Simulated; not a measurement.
# Preparing Ga2O3 (C2/m) as a host crystal, part 2 of 2

Before any defect goes in: Ga2O3 (C2/m) at rest, and how it screens a charge.

Plane-wave PAW DFT, PBEsol; relaxation of the host's cell and atoms; PAW set soft_1 (the session's first sound run).

So far. Step 3 (Dielectric tensors of the host): The principal values of the electronic dielectric tensor are 4.10, 4.20 and 4.21. The principal values of the static dielectric tensor are 10.87, 10.92 and 13.83.

**4. Defect free supercell relaxed in its symmetry**

This step: plane-wave PAW DFT, PBEsol; relaxation of the defect-free supercell in its symmetry; PAW set soft_1.

System of this step: Ga2O3 (C2/m). The cell holds 200 atoms: 80 Ga and 120 O. Cell: a = 15.236 Å, b = 11.621 Å, c = 12.650 Å, α = 103.3°, β = 103.9°, γ = 90.0°.

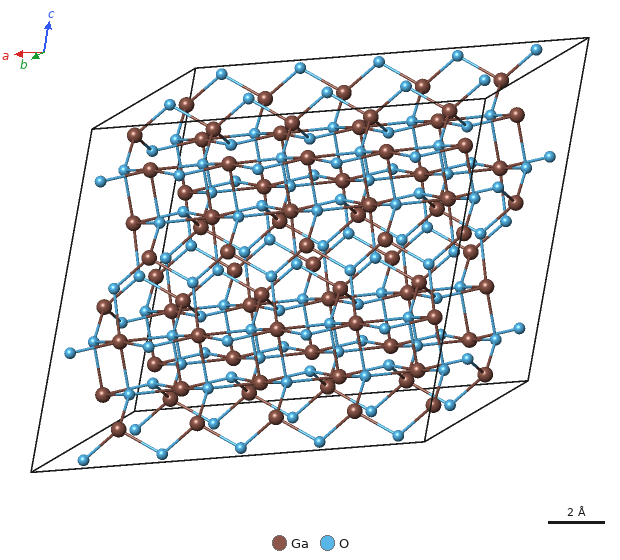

The cell of this step (gallium brown, oxygen blue).

pristine.symmetric/input.yaml

```yaml
crystal:
  lattice:
    - [0.0, 15.2364910042, 0.0]
    - [-2.7604537593, 0.0, 11.2879152185]
    - [12.2779581966, -3.0472982008, 0.0078688676]
  atoms:
    - { symbol: Ga, position: [0.0682552972, 0.3427201886, 0.3412764858] }
    - { symbol: Ga, position: [0.1317447028, 0.1572798114, 0.1587235142] }
    - { symbol: Ga, position: [0.1818984528, 0.1023013088, 0.409492264] }
    - { symbol: Ga, position: [0.0181015472, 0.3976986912, 0.090507736] }
    - { symbol: O, position: [0.1007576869, 0.3720424594, 0.0037884346] }
    - { symbol: O, position: [0.0992423131, 0.1279575406, 0.4962115654] }
    - { symbol: O, position: [0.165357463, 0.2186196626, 0.3267873152] }
    - { symbol: O, position: [0.034642537, 0.2813803374, 0.1732126848] }
    - { symbol: O, position: [0.0330548149, 0.0547632684, 0.1652740744] }
    - { symbol: O, position: [0.1669451851, 0.4452367316, 0.3347259256] }
    - { symbol: Ga, position: [0.0682552972, 0.3427201886, 0.8412764858] }
    - { symbol: Ga, position: [0.1317447028, 0.1572798114, 0.6587235142] }
    - { symbol: Ga, position: [0.1818984528, 0.1023013088, 0.909492264] }
    - { symbol: Ga, position: [0.0181015472, 0.3976986912, 0.5905077359] }
    - { symbol: O, position: [0.1007576869, 0.3720424594, 0.5037884346] }
    - { symbol: O, position: [0.0992423131, 0.1279575406, 0.9962115654] }
    - { symbol: O, position: [0.165357463, 0.2186196626, 0.8267873152] }
    - { symbol: O, position: [0.034642537, 0.2813803374, 0.6732126848] }
    - { symbol: O, position: [0.0330548149, 0.0547632684, 0.6652740744] }
    - { symbol: O, position: [0.1669451851, 0.4452367316, 0.8347259256] }
    - { symbol: Ga, position: [0.0682552972, 0.8427201886, 0.3412764858] }
    - { symbol: Ga, position: [0.1317447028, 0.6572798114, 0.1587235142] }
    - { symbol: Ga, position: [0.1818984528, 0.6023013088, 0.409492264] }
    - { symbol: Ga, position: [0.0181015472, 0.8976986912, 0.090507736] }
    - { symbol: O, position: [0.1007576869, 0.8720424594, 0.0037884346] }
    - { symbol: O, position: [0.0992423131, 0.6279575406, 0.4962115654] }
    - { symbol: O, position: [0.165357463, 0.7186196626, 0.3267873152] }
    - { symbol: O, position: [0.034642537, 0.7813803374, 0.1732126848] }
    - { symbol: O, position: [0.0330548149, 0.5547632684, 0.1652740744] }
    - { symbol: O, position: [0.1669451851, 0.9452367316, 0.3347259256] }
[... 164 atom lines left out ...]
    - { symbol: O, position: [0.9007576869, 0.8720424594, 0.5037884346] }
    - { symbol: O, position: [0.8992423131, 0.6279575406, 0.9962115654] }
    - { symbol: O, position: [0.965357463, 0.7186196626, 0.8267873152] }
    - { symbol: O, position: [0.834642537, 0.7813803374, 0.6732126848] }
    - { symbol: O, position: [0.8330548149, 0.5547632684, 0.6652740744] }
    - { symbol: O, position: [0.9669451851, 0.9452367316, 0.8347259256] }
basis:
  ecutwfc: 420
  xc_grid: 2
hamiltonian:
  xc: pbesol
  pseudopotentials: { kind: paw, paw: { folder: soft_1 }, xc_functional: pbe }
kpoints:
  mp_grid: { grid: [1, 1, 1] }
scf:
  occupations: { method: fermi_dirac, width: 0.01 }
  max_iter: 100
  lower_state_search: "off"
output:
  forces: true
relax:
  f_tol: 0.015
  max_steps: 60
  escape_saddle: false
checkpoint:
  write: "../pristine.symmetric.run"
  compress: false
  write_wavefunctions: false
  write_every: 100000
```

On the command line:

```bash
$ dft run input.yaml --threads 32 --pin off --max-ram 84787MiB --backend cuda --events-out ev --progress --plain --runs-dir out --max-vram 78GiB
```

Numbers of over 12 decimals in the logs are rounded to 6 here.

The program printed:

```text
[...]
device memory: the entry about to start is reckoned to put 7.4 GiB on a device that reports 172.2 GiB free (of which the cap on the GPU budget leaves the run 78.0 GiB)
GPU FFT provider: cuFFT
GPU libraries: cuBLAS 13.8.1, cuFFT 12.4.0, cuSOLVER 12.3.2
GPU matrix products: emulated (plane waves: as basis.precision tells), large ones in fixed point in workspaces of 1.00 GiB
Crystal: 200 atoms, lattice volume = 2111.995 Å³
Basis set: ecut = 420 eV, 41263 PW (Γ), exchange–correlation on 216×160×180 points (8 copies of the dense FFT grid, shifted against one another)
Bands: 1080, of which v1, the nominal top of the filled ones, is band 880 counted from 1 (879 counted from 0)
Symmetry: 40 space group operations
[...]
k-points: 1
[...]
GPU buffer pool allocated for 777600 grid points (all kernels)
GPU transforms: local potential and band sums: pruned to the plane-wave sphere, on 108×80×90
[...]
SCF iter   1: F=—  HF=-366881.279360 eV  |Δ(HF+E_count)|=         —  Δρ=1.16e-1  dr2=1.30e2  Hψ=3677
[...]
SCF iter   9: F=-366836.546573 eV  HF=-366836.546572 eV  |Δ(HF+E_count)|=   2.84e-5  Δρ=8.40e-6  dr2=1.51e-6  Hψ=3205
SCF 1 converged in 9 iterations: F = -366836.546573 eV  dr2 = 1.51e-6
[...]
relax step   1: F+E_penalty+E_count = -366836.54657279 eV  Δ(F+E_penalty+E_count) = +0.000e0 eV  max|allowed force component| = 1.521e-2 eV/Å  Δτ_max = 0.0000 Å  (9 SCF iters, dr2 threshold 5.63e-6 eV, accepted)
[...]
SCF iter   6: F=-366836.547325 eV  HF=-366836.547325 eV  |Δ(HF+E_count)|=   4.53e-8  Δρ=6.92e-7  dr2=1.15e-8  Hψ=2839
SCF 2 converged in 6 iterations: F = -366836.547325 eV  dr2 = 1.15e-8
relax step   2: F+E_penalty+E_count = -366836.54732457 eV  Δ(F+E_penalty+E_count) = -7.518e-4 eV  max|allowed force component| = 1.068e-2 eV/Å  Δτ_max = 0.0009 Å  (6 SCF iters, accepted)
SCF converged after 6 iterations
Free energy (F): -366836.547325 eV
[...]
Internal energy: -366836.547325 eV  (E = F + TS)
E sigma→0 (E₀):  -366836.547325 eV
Fermi energy:    9.017059 eV
[...]
--- Forces (eV/Å), atoms counted from 1 ---
  atom   1  Ga    -0.00818677    -0.00025298     0.00326714
  atom   2  Ga     0.00818677     0.00025298    -0.00326714
  atom   3  Ga     0.00215119     0.00013832    -0.00152444
  atom   4  Ga    -0.00215119    -0.00013832     0.00152444
  atom   5  O      0.00315375    -0.00005378     0.00060314
  atom   6  O     -0.00315375     0.00005378    -0.00060314
  [... 194 more lines of this table ...]
  max |Σ_I F_I| component: 6.68e-17 eV/Å
--- Relaxed structure (2 steps of the walk, 2 accepted, 0 SCFs on fresh bases) ---
  F+E_penalty+E_count = -366836.54732457 eV   max|allowed force component| = 1.068e-2 eV/Å
  atoms:
    - { symbol: Ga, position: [0.068261, 0.342720, 0.341309] }
    - { symbol: Ga, position: [0.131739, 0.157280, 0.158691] }
    - { symbol: Ga, position: [0.181901, 0.102311, 0.409491] }
    - { symbol: Ga, position: [0.018099, 0.397689, 0.090509] }
    - { symbol: O, position: [0.100760, 0.372042, 0.003817] }
    - { symbol: O, position: [0.099240, 0.127958, 0.496183] }
  [... 194 more lines of this table ...]
```

Elapsed: 3.5 s, on 1 × NVIDIA GB200 with 32 threads of Arm Neoverse V2, shared host; peak memory 1.3 GiB; 9.8 s of CPU time.

Hardly anything moved in the relaxation; the energy changed by under 0.2 meV an atom.

**5. Defect free supercell relaxed from displaced atoms**

This step: plane-wave PAW DFT, PBEsol; relaxation of the defect-free supercell from random displacements, a test of the host's stability; PAW set soft_1.

pristine.rattled/input.yaml, as its differences from pristine.symmetric/input.yaml of step 4:

```diff
@@ -59,6 +59,6 @@
   f_tol: 0.015
-  max_steps: 60
-  escape_saddle: false
+  max_steps: 120
+  random_displacement: { amplitude: 0.06, seed: 8347 }
 checkpoint:
-  write: "../pristine.symmetric.run"
+  write: "../pristine.rattled.run"
   compress: false
```

The program printed:

```text
[...]
Crystal: 200 atoms, lattice volume = 2111.995 Å³
Basis set: ecut = 420 eV, 41263 PW (Γ), exchange–correlation on 216×160×180 points (8 copies of the dense FFT grid, shifted against one another)
Bands: 1080, of which v1, the nominal top of the filled ones, is band 880 counted from 1 (879 counted from 0)
Symmetry: 1 space group operations
k-points: 1
[...]
SCF iter   1: F=—  HF=-366875.219446 eV  |Δ(HF+E_count)|=         —  Δρ=1.16e-1  dr2=1.30e2  Hψ=3383
[...]
SCF iter   2: F=—  HF=-366843.458428 eV  |Δ(HF+E_count)|=    3.18e1  Δρ=5.34e-2  dr2=3.14e1  Hψ=2006
[...]
SCF iter   9: F=-366830.345843 eV  HF=-366830.345844 eV  |Δ(HF+E_count)|=   2.70e-5  Δρ=8.73e-6  dr2=2.39e-6  Hψ=3186
SCF 1 converged in 9 iterations: F = -366830.345843 eV  dr2 = 2.39e-6
[...]
relax step   1: F+E_penalty+E_count = -366830.34584292 eV  Δ(F+E_penalty+E_count) = +0.000e0 eV  max|allowed force component| = 2.605e0 eV/Å  Δτ_max = 0.0000 Å  (9 SCF iters, dr2 threshold 5.63e-6 eV, accepted)
[...]
relax step   2: F+E_penalty+E_count = -366834.58626252 eV  Δ(F+E_penalty+E_count) = -4.240e0 eV  max|allowed force component| = 1.312e0 eV/Å  Δτ_max = 0.0726 Å  (7 SCF iters, dr2 threshold 1.00e-4 eV, accepted)
relax step   3: F+E_penalty+E_count = -366836.54503966 eV  Δ(F+E_penalty+E_count) = -1.959e0 eV  max|allowed force component| = 3.339e-2 eV/Å  Δτ_max = 0.0717 Å  (7 SCF iters, dr2 threshold 1.00e-4 eV, accepted)
relax step   4: F+E_penalty+E_count = -366836.54504273 eV  Δ(F+E_penalty+E_count) = -3.062e-6 eV  max|allowed force component| = 3.332e-2 eV/Å  Δτ_max = 0.0000 Å  (4 SCF iters, accepted)
[...]
SCF iter   1: F=—  HF=-366836.541992 eV  |Δ(HF+E_count)|=         —  Δρ=1.04e-3  dr2=7.29e-3  Hψ=2166
[...]
SCF iter   2: F=—  HF=-366836.540149 eV  |Δ(HF+E_count)|=   1.84e-3  Δρ=5.12e-4  dr2=1.75e-3  Hψ=1642
[...]
SCF iter   7: F=-366836.548126 eV  HF=-366836.548126 eV  |Δ(HF+E_count)|=   1.34e-9  Δρ=1.17e-6  dr2=3.20e-8  Hψ=2844
SCF 5 converged in 7 iterations: F = -366836.548126 eV  dr2 = 3.20e-8
[...]
relax step   5: F+E_penalty+E_count = -366836.54812611 eV  Δ(F+E_penalty+E_count) = -3.083e-3 eV  max|allowed force component| = 2.149e-3 eV/Å  Δτ_max = 0.0054 Å  (7 SCF iters, accepted)
SCF converged after 7 iterations
Free energy (F): -366836.548126 eV
[...]
Internal energy: -366836.548126 eV  (E = F + TS)
E sigma→0 (E₀):  -366836.548126 eV
Fermi energy:    9.017719 eV
[...]
--- Forces (eV/Å), atoms counted from 1 ---
  atom   1  Ga    -0.00090873     0.00092154     0.00062802
  atom   2  Ga    -0.00059029     0.00065069    -0.00027494
  atom   3  Ga    -0.00026290     0.00079509     0.00092451
  atom   4  Ga     0.00081820     0.00037182     0.00059036
  atom   5  O     -0.00109868     0.00009193    -0.00038207
  atom   6  O     -0.00108986     0.00012398    -0.00043045
  [... 194 more lines of this table ...]
  max |Σ_I F_I| component: 1.58e-5 eV/Å
--- Relaxed structure (5 steps of the walk, 5 accepted, 0 SCFs on fresh bases) ---
  F+E_penalty+E_count = -366836.54812611 eV   max|allowed force component| = 2.149e-3 eV/Å
  atoms:
    - { symbol: Ga, position: [0.068174, 0.342746, 0.340949] }
    - { symbol: Ga, position: [0.131699, 0.157184, 0.158498] }
    - { symbol: Ga, position: [0.181881, 0.102348, 0.409339] }
    - { symbol: Ga, position: [0.018009, 0.397590, 0.090118] }
    - { symbol: O, position: [0.100680, 0.371921, 0.003469] }
    - { symbol: O, position: [0.099216, 0.128029, 0.496005] }
  [... 194 more lines of this table ...]
```

Run time: 7.4 s. Hardware: 1 × NVIDIA GB200 with 32 threads; peak memory 1.3 GiB; 23 s of CPU time.

The steps of the relaxation:

```
step  energy less that of the first step (eV)  largest force component (eV/Å)
   1                                   0.0000                          2.6054
   2                                  -4.2404                          1.3121
   3                                  -6.1992                          0.0334
   4                                  -6.1992                          0.0333
   5                                  -6.2023                          0.0021
```

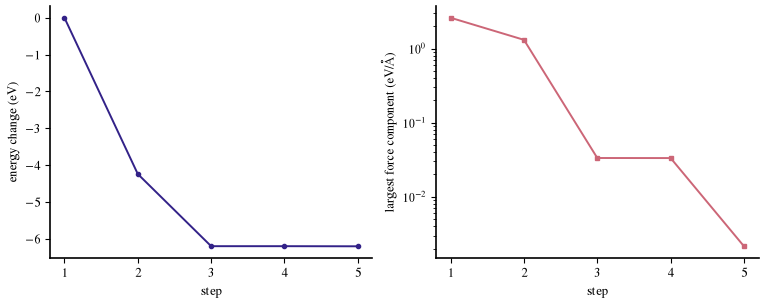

Energy and largest force along the relaxation.

The relaxation ends 31 meV an atom lower than the displaced start, with a largest force component of 0.0021 eV/Å.

**6. Host on a dense mesh**

This step: plane-wave PAW DFT, PBEsol; single point of the defect-free host, a test of the k-point sampling; PAW set soft_1.

System of this step: Ga2O3 (C2/m). It takes space group C2/m (No. 12, monoclinic). The conventional cell has a = 12.278 Å, b = 3.047 Å, c = 5.810 Å, α = 90.00°, β = 103.71°, γ = 90.00°. Ga has 6 O at 1.94 to 2.08 Å nearest. Ga has 4 O at 1.84 to 1.87 Å nearest. O has 3 Ga at 1.84 to 1.94 Å nearest. O has 4 Ga at 1.87 to 2.08 Å nearest. Nearest to O lie 3 Ga at 1.84 to 1.95 Å. Farther neighbours and most contacts between anions are not listed.

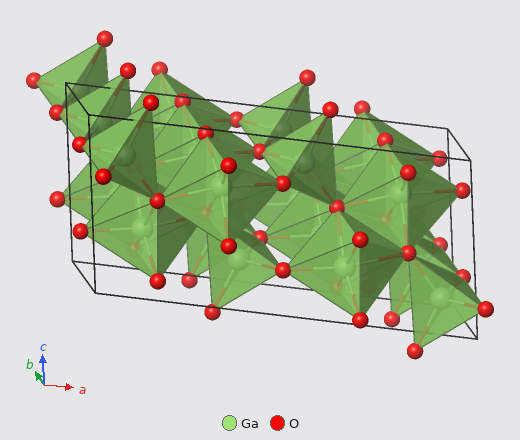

The cell of this step (gallium green, oxygen red). 1×2×1 conventional cells are drawn. Some periodic images of atoms are drawn too.

dense/input.yaml

```yaml
crystal:
  lattice:
    - [6.1389790983, -1.5236491004, 0.0039344338]
    - [6.1389790983, 1.5236491004, 0.0039344338]
    - [-1.3802268796, 0.0, 5.6439576092]
  atoms:
    - { symbol: Ga, position: [0.3412764858, 0.3412764858, 0.6854403771] }
    - { symbol: Ga, position: [0.6587235142, 0.6587235142, 0.3145596229] }
    - { symbol: Ga, position: [0.9094922641, 0.9094922641, 0.2046026177] }
    - { symbol: Ga, position: [0.0905077359, 0.0905077359, 0.7953973823] }
    - { symbol: O, position: [0.5037884346, 0.5037884346, 0.7440849188] }
    - { symbol: O, position: [0.4962115654, 0.4962115654, 0.2559150812] }
    - { symbol: O, position: [0.8267873152, 0.8267873152, 0.4372393251] }
    - { symbol: O, position: [0.1732126848, 0.1732126848, 0.5627606749] }
    - { symbol: O, position: [0.1652740744, 0.1652740744, 0.1095265368] }
    - { symbol: O, position: [0.8347259256, 0.8347259256, 0.8904734632] }
basis:
  ecutwfc: 420
  xc_grid: 2
hamiltonian:
  xc: pbesol
  pseudopotentials: { kind: paw, paw: { folder: soft_1 }, xc_functional: pbe }
kpoints:
  mp_grid: { grid: [9, 9, 5] }
scf:
  occupations: { method: fermi_dirac, width: 0.01 }
  max_iter: 100
  lower_state_search: "off"
checkpoint:
  write: "../dense.run"
  compress: false
  write_wavefunctions: false
  write_every: 100000
```

The program printed:

```text
[...]
GPU FFT provider: cuFFT
GPU libraries: cuBLAS 13.8.1, cuFFT 12.4.0, cuSOLVER 12.3.2
[...]
Crystal: 10 atoms, lattice volume = 105.600 Å³
Basis set: ecut = 420 eV, 2045 PW (Γ), FFT grids on a1−a2, a2, a3, exchange–correlation on 48×90×80 points (8 copies of the dense FFT grid, shifted against one another)
Bands: 54, of which v1, the nominal top of the filled ones, is band 44 counted from 1 (43 counted from 0)
Symmetry: 4 space group operations
[...]
k-points: 115 of 405
[...]
GPU buffer pool allocated for 43200 grid points (all kernels)
[...]
SCF iter   1: F=—  HF=-18344.096142 eV  |Δ(HF+E_count)|=         —  Δρ=1.16e-1  dr2=6.45e0  Hψ=20814
[...]
SCF iter  10: F=-18341.867153 eV  HF=-18341.867153 eV  |Δ(HF+E_count)|=   1.37e-7  Δρ=5.32e-6  dr2=2.39e-8  Hψ=15445
SCF 1 converged in 10 iterations: F = -18341.867153 eV  dr2 = 2.39e-8
[...]
SCF converged after 10 iterations
Free energy (F): -18341.867153 eV
[...]
Internal energy: -18341.867153 eV  (E = F + TS)
E sigma→0 (E₀):  -18341.867153 eV
Fermi energy:    9.023346 eV
[...]
```

It took 1.9 s on 1 × NVIDIA GB200 with 32 threads; peak memory 0.98 GiB; 4.9 s of CPU time.

**7. Defect free supercell at the zone centre**

System of this step: Ga2O3 (C2/m). The cell holds 200 atoms: 80 Ga and 120 O. Its edges and angles: a = 15.236 Å, b = 11.621 Å, c = 12.650 Å, α = 103.3°, β = 103.9°, γ = 90.0°.

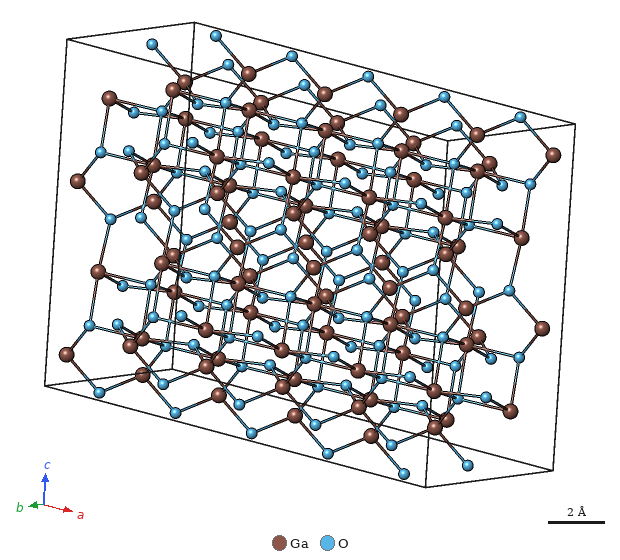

The cell of this step (gallium brown, oxygen blue).

pristine.sampling_gamma/input.yaml, as its differences from pristine.rattled/input.yaml of step 5:

```diff
@@ -55,10 +55,4 @@
   lower_state_search: "off"
-output:
-  forces: true
-relax:
-  f_tol: 0.015
-  max_steps: 120
-  random_displacement: { amplitude: 0.06, seed: 8347 }
 checkpoint:
-  write: "../pristine.rattled.run"
+  write: "../pristine.sampling_gamma.run"
   compress: false
```

The program printed:

```text
[...]
GPU FFT provider: cuFFT
GPU libraries: cuBLAS 13.8.1, cuFFT 12.4.0, cuSOLVER 12.3.2
[...]
Crystal: 200 atoms, lattice volume = 2111.995 Å³
Basis set: ecut = 420 eV, 41263 PW (Γ), exchange–correlation on 216×160×180 points (8 copies of the dense FFT grid, shifted against one another)
Bands: 1080, of which v1, the nominal top of the filled ones, is band 880 counted from 1 (879 counted from 0)
Symmetry: 40 space group operations
[...]
k-points: 1
[...]
GPU buffer pool allocated for 777600 grid points (all kernels)
[...]
SCF iter   1: F=—  HF=-366881.279362 eV  |Δ(HF+E_count)|=         —  Δρ=1.16e-1  dr2=1.30e2  Hψ=3677
[...]
SCF iter  10: F=-366836.546573 eV  HF=-366836.546573 eV  |Δ(HF+E_count)|=   8.46e-7  Δρ=1.87e-6  dr2=6.94e-8  Hψ=2793
SCF 1 converged in 10 iterations: F = -366836.546573 eV  dr2 = 6.94e-8
[...]
SCF converged after 10 iterations
Free energy (F): -366836.546573 eV
[...]
Internal energy: -366836.546573 eV  (E = F + TS)
E sigma→0 (E₀):  -366836.546573 eV
Fermi energy:    9.017004 eV
[...]
```

It took 2.3 s on 1 × NVIDIA GB200 with 32 threads; peak memory 1.3 GiB; 5.2 s of CPU time.

**8. Outcome**

| Quantity | Value |
| --- | --- |
| primitive cell vectors, lengths | 6.325, 6.325, 5.810 Å |
| electronic dielectric constant | principal values (4.10, 4.20, 4.21) |
| static dielectric constant | principal values (10.87, 10.92, 13.83) |
| gap on the k-mesh of the response run (PBEsol) | 2.23 eV |
| supercell relaxed in its symmetry less the displaced and relaxed one | 0.001 eV |
| energy an atom at the zone centre alone less that on the dense mesh | 0.004 eV |

In words: Step 5: The energy fell by 6.202 eV from the randomly displaced start; the atoms end within 0.005 Å of the sites as typed, once the mean shift is taken out. The displaced cell ends within 0.01 eV of the symmetric one relaxed in its symmetry, so no lower structure shows in this supercell. The k-mesh can miss the band edges, so this gap is an upper bound at this level. All at zero temperature.

[Logs are printed without paths, hosts, clocks, repeated set-up lines and the standing remarks that a program may print on its own settings, such as how far it seeks lower states.]

[Hosts, paths, dates, database ids (printed as entryN), source tags and the programs' standing remarks are cut or masked in the printed files.]

[Runs of the host that timed out are not shown.]

[For some hosts the program warned that the k-mesh of the response run may be too coarse for force constants and the static dielectric constant; such warnings are not always shown.]

[The program warned that the k-mesh of a response run behind this text may be too coarse: force constants, and the static dielectric constant and all else formed from them, are not shown converged.]
